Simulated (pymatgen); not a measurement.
# Site occupancy in a powder pattern: In for Fe in FeSb₂

FeSb₂, orthorhombic, space group Pnn2 (No. 34); a = 5.833 Å, b = 6.538 Å and c = 3.197 Å. Kinematic patterns for Cu Kα₁ radiation (1.5406 Å), with 10 %, 20 % and 40 % of the Fe atoms replaced at random by In. Each pattern is scaled to its strongest line.

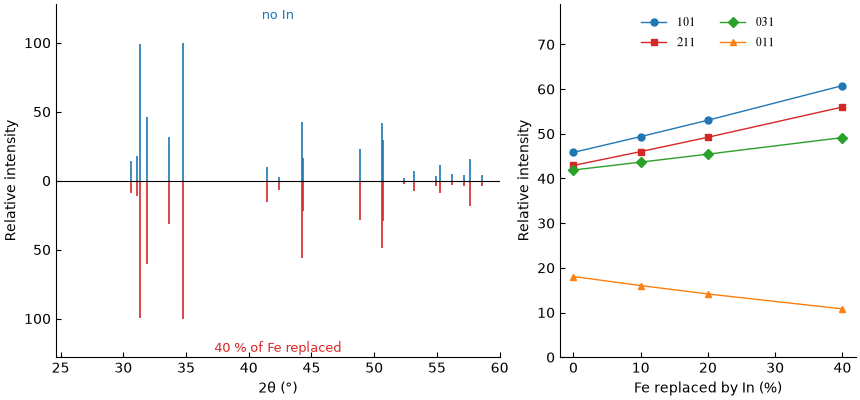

(101) at 31.89° changes most, from 46 % of the strongest line to 61 %. In has 49 electrons, Fe 26, so the site scatters X-rays more strongly, and lines in which it adds to or cancels the other atoms grow or fade. The cell was kept fixed, so the lines stay where they are; in a real solid solution the lattice constants would change too and shift them.

Values given without a source come from calculations.

Run times and hardware (pymatgen, X-ray powder pattern, FeSb2): 4 runs, 1.2 s each, on 1 thread of Arm Neoverse V2, shared host.
